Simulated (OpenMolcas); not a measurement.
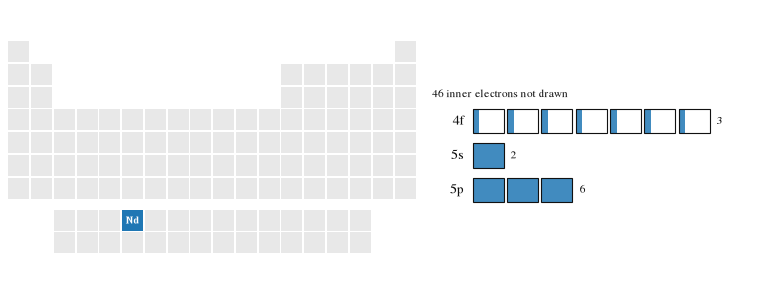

Left, the place of neodymium in the periodic table; right, the outer shells of the leading configuration of the lowest level: a box for each of the 2l + 1 orbitals, shaded by the share of the shell that is filled, with the electron count at the right.

## Nd³⁺: multiconfigurational calculation (part 1 of 2)

- system: Nd³⁺, among 6 point charges of −0.25 e at 2.55 Å, tetragonal octahedron (D4h), axial distortion 1.03, whose field is part of the energies.
- method: state-averaged CASSCF, active space 3 electrons in the shell 4f, basis ANO-RCC-VDZP, DKH2 scalar Hamiltonian, spin-orbit coupling by RASSI with atomic mean-field integrals (OpenMolcas)

Input file:
```
&GATEWAY
Coord
1

Nd 0.0 0.0 0.0
Basis=ANO-RCC-VDZP
Group=XYZ
NoMove
AngMom=0.0 0.0 0.0
AMFI
XField
3 Angstrom 0
2.550000 0.000000 0.000000 -0.250000
0.000000 2.550000 0.000000 -0.250000
0.000000 0.000000 2.626500 -0.250000
&SEWARD
&RASSCF
FileOrb=start.orb
Symmetry=2
Spin=4
nActEl=3 0 0
Inactive=15 12
Ras2=0 7
CIRoot=35 35 1
SDav=35
CIMx=300
Iter=120 100
PrWF=0.3
OrbListing=Nothing
MaxOrb=0
>>> COPY $Project.JobIph JOB001
&RASSCF
FileOrb=start.orb
Symmetry=2
Spin=2
nActEl=3 0 0
Inactive=15 12
Ras2=0 7
CIRoot=112 112 1
SDav=112
CIMx=300
Iter=120 100
PrWF=0.3
OrbListing=Nothing
MaxOrb=0
CIOnly
>>> COPY $Project.JobIph JOB002
&RASSI
NrOfJobIphs=2 35 89
1 2 3 4 5 6 7 8 9 10 11 12 13 14 15 16 17 18 19 20 21 22 23 24 25 26 27
28 29 30 31 32 33 34 35
1 2 3 4 5 6 7 8 9 10 11 12 13 14 15 16 17 18 19 20 21 22 23 24 25 26 27
28 29 30 31 32 33 34 35 36 37 38 39 40 41 42 43 44 45 46 47 48 49 50 51
52 53 54 55 56 57 58 59 60 61 62 63 64 65 66 67 68 69 70 71 72 73 74 75
76 77 78 79 80 81 82 83 84 85 86 87 88 89
IphNames
JOB001
JOB002
EJob
SpinOrbit
DIPRint=1.0
SOCoupling=1000.0
Subsets=2
Property=9
'ANGMOM' 1 'ANGMOM' 2 'ANGMOM' 3 'MLTPL  1' 1 'MLTPL  1' 2 'MLTPL  1' 3
'AMFI' 1 'AMFI' 2 'AMFI' 3
SOProperty=3
'ANGMOM' 1 'ANGMOM' 2 'ANGMOM' 3
```

The file start.orb holds starting orbitals from an earlier step. A driver script formed the levels outside the program, from RASSI's spin-orbit matrix and the active-space energies, averaged over the components of each term or state.

Hardware: 1 CPU thread, shared host.

The program's output (extracts):
```
--- SEWARD ---
Basis set label: ND.ANO-RCC...7S6P4D2F1G.

      Electronic valence basis set:
      ------------------
      Associated Effective Charge  60.000000 au
      Associated Actual Charge     60.000000 au
      Nuclear Model: Point charge

      Shell  nPrim  nBasis  Cartesian Spherical Contaminant
         s      25       7        X
         p      22       6        X
         d      15       4                 X
         f      11       2                 X
         g       4       1                 X
                  Relativistic Douglas-Kroll-Hess integrals:
                    - DKH order of Hamiltonian: 2
                    - DKH order of Properties : 0
                  Atomic mean-field integrals
--- RASSCF ---
Wave function specifications:
      -----------------------------

      Number of closed shell electrons          54
      Number of electrons in active shells       3
      Max number of holes in RAS1 space          0
      Max nr of electrons in RAS3 space          0
      Number of inactive orbitals               27
      Number of active orbitals                  7
      Number of secondary orbitals              34
      Spin quantum number                      1.5
      State symmetry                             2
Orbital specifications:
      -----------------------

      Symmetry species                           1   2
                                                ag  au
      Frozen orbitals                            0   0
      Inactive orbitals                         15  12
      Active orbitals                            0   7
      RAS1 orbitals                              0   0
      RAS2 orbitals                              0   7
      RAS3 orbitals                              0   0
      Secondary orbitals                        21  13
      Deleted orbitals                           0   0
      Number of basis functions                 36  32
      Number of CSFs                            35
      Number of root(s) required                35
      Iter CI   SX   CI       RASSCF       Energy    max ROT     max BLB   max BLB  Level Ln srch  Step   QN
          iter iter root      energy       change     param      element    value   shift minimum  type update
 Nr of preliminary CI iterations:   1
      Total energies have been shifted. Add                -9000.00 au
        1   1    7    0  -615.50375952    0.00E+00  -9.27E-02   10  23 2 -2.00E-01*  0.08   0.00    SX    NO
        2   1    7    0  -615.57923813   -7.55E-02* -5.21E-02   10  23 1  7.73E-02*  0.36   0.00    SX    NO
        3   1    6    0  -615.59111720   -1.19E-02* -1.75E-02   12  25 1 -2.84E-02*  0.25   0.00    SX    NO
        4   1    6    0  -615.59263418   -1.52E-03*  8.29E-03   10  23 1  1.20E-02*  0.30   0.00    SX    NO
        5   1    5    0  -615.59291463   -2.80E-04*  2.26E-03   12  25 1 -5.02E-03*  0.28   0.71    QN   YES
        6   1    4    0  -615.59297153   -5.69E-05* -7.23E-05   11  21 2  2.39E-04*  0.28   1.01    QN   YES
        7   1    4    0  -615.59297161   -7.81E-08* -5.05E-05   10  20 2  6.04E-05   0.28   1.22    QN   YES
        8   1    4    0  -615.59297162   -6.16E-09   2.39E-05   12  22 2 -8.85E-06   0.28   0.78    QN   YES
      Convergence after  8 iterations
        9   1    4    0  -615.59297162   -8.53E-10   2.39E-05   12  16 2  2.07E-06   0.28   0.78    QN   YES
      Natural orbitals and occupation numbers for root  1
      sym 2:   0.176450   0.212095   0.787906   0.239170   0.212094   0.584380   0.787905
      Natural orbitals and occupation numbers for root  2
      sym 2:   0.383144   0.289004   0.710953   0.697636   0.093370   0.524059   0.301833
      Natural orbitals and occupation numbers for root  3
      sym 2:   0.093370   0.697636   0.301833   0.289004   0.383144   0.710953   0.524059
::    RASSCF root number  1 Total energy:  -9615.65971131
::    RASSCF root number  2 Total energy:  -9615.65971053
::    RASSCF root number  3 Total energy:  -9615.65971053
::    RASSCF root number  4 Total energy:  -9615.65971027
::    RASSCF root number  5 Total energy:  -9615.65965997
::    RASSCF root number  6 Total energy:  -9615.65965943
::    RASSCF root number  7 Total energy:  -9615.65958753
::    RASSCF root number  8 Total energy:  -9615.65957893
::    RASSCF root number  9 Total energy:  -9615.65957893
::    RASSCF root number 10 Total energy:  -9615.65956605
::    RASSCF root number 11 Total energy:  -9615.65956350
::    RASSCF root number 12 Total energy:  -9615.65956350
::    RASSCF root number 13 Total energy:  -9615.65954963
::    RASSCF root number 14 Total energy:  -9615.59306137
::    RASSCF root number 15 Total energy:  -9615.59306137
::    RASSCF root number 16 Total energy:  -9615.59299308
::    RASSCF root number 17 Total energy:  -9615.59297239
::    RASSCF root number 18 Total energy:  -9615.59295060
::    RASSCF root number 19 Total energy:  -9615.59293559
::    RASSCF root number 20 Total energy:  -9615.59293559
::    RASSCF root number 21 Total energy:  -9615.59286667
::    RASSCF root number 22 Total energy:  -9615.55505852
::    RASSCF root number 23 Total energy:  -9615.55505852
::    RASSCF root number 24 Total energy:  -9615.55505458
::    RASSCF root number 25 Total energy:  -9615.55488132
::    RASSCF root number 26 Total energy:  -9615.55486023
::    RASSCF root number 27 Total energy:  -9615.55479457
::    RASSCF root number 28 Total energy:  -9615.55478270
::    RASSCF root number 29 Total energy:  -9615.55478270
::    RASSCF root number 30 Total energy:  -9615.55466887
--- RASSCF ---
Wave function specifications:
      -----------------------------

      Number of closed shell electrons          54
      Number of electrons in active shells       3
      Max number of holes in RAS1 space          0
      Max nr of electrons in RAS3 space          0
      Number of inactive orbitals               27
      Number of active orbitals                  7
      Number of secondary orbitals              34
      Spin quantum number                      0.5
      State symmetry                             2
Orbital specifications:
      -----------------------

      Symmetry species                           1   2
                                                ag  au
      Frozen orbitals                            0   0
      Inactive orbitals                         15  12
      Active orbitals                            0   7
      RAS1 orbitals                              0   0
      RAS2 orbitals                              0   7
      RAS3 orbitals                              0   0
      Secondary orbitals                        21  13
      Deleted orbitals                           0   0
      Number of basis functions                 36  32
      Number of CSFs                           112
      Number of root(s) required               112
      Iter CI   SX   CI       RASSCF       Energy    max ROT     max BLB   max BLB  Level Ln srch  Step   QN
          iter iter root      energy       change     param      element    value   shift minimum  type update
 Nr of preliminary CI iterations:   1
        1   1    0    0 -9615.49215615    0.00E+00   0.00E+00   16  29 2 -8.03E-03*  0.00   0.00    SX    NO
      Natural orbitals and occupation numbers for root  1
      sym 2:   0.470131   0.445637   0.393528   0.401824   0.434213   0.430605   0.424062
      Natural orbitals and occupation numbers for root  2
      sym 2:   0.445637   0.470131   0.393528   0.401824   0.434213   0.430605   0.424062
      Natural orbitals and occupation numbers for root  3
      sym 2:   0.396109   0.468140   0.437570   0.435476   0.396109   0.429025   0.437570
::    RASSCF root number  1 Total energy:  -9615.59403647
::    RASSCF root number  2 Total energy:  -9615.59403647
::    RASSCF root number  3 Total energy:  -9615.59403355
::    RASSCF root number  4 Total energy:  -9615.59401234
::    RASSCF root number  5 Total energy:  -9615.59401227
::    RASSCF root number  6 Total energy:  -9615.59401227
::    RASSCF root number  7 Total energy:  -9615.59394966
::    RASSCF root number  8 Total energy:  -9615.59394388
::    RASSCF root number  9 Total energy:  -9615.59393662
::    RASSCF root number 10 Total energy:  -9615.59393470
::    RASSCF root number 11 Total energy:  -9615.59393470
::    RASSCF root number 12 Total energy:  -9615.57229170
::    RASSCF root number 13 Total energy:  -9615.57229118
::    RASSCF root number 14 Total energy:  -9615.57225121
::    RASSCF root number 15 Total energy:  -9615.57225121
::    RASSCF root number 16 Total energy:  -9615.57224054
::    RASSCF root number 17 Total energy:  -9615.57222875
::    RASSCF root number 18 Total energy:  -9615.57222820
::    RASSCF root number 19 Total energy:  -9615.57222820
::    RASSCF root number 20 Total energy:  -9615.57222769
::    RASSCF root number 21 Total energy:  -9615.56077098
::    RASSCF root number 22 Total energy:  -9615.56076131
::    RASSCF root number 23 Total energy:  -9615.56076131
::    RASSCF root number 24 Total energy:  -9615.56074883
::    RASSCF root number 25 Total energy:  -9615.56063465
::    RASSCF root number 26 Total energy:  -9615.56062964
::    RASSCF root number 27 Total energy:  -9615.56062964
::    RASSCF root number 28 Total energy:  -9615.56058957
::    RASSCF root number 29 Total energy:  -9615.56058957
::    RASSCF root number 30 Total energy:  -9615.56056028
```

(Continued in part 2.) Outcome of the run: converged.

The OpenMolcas run behind this took 32 s (wall time) on one thread (processor not recorded).
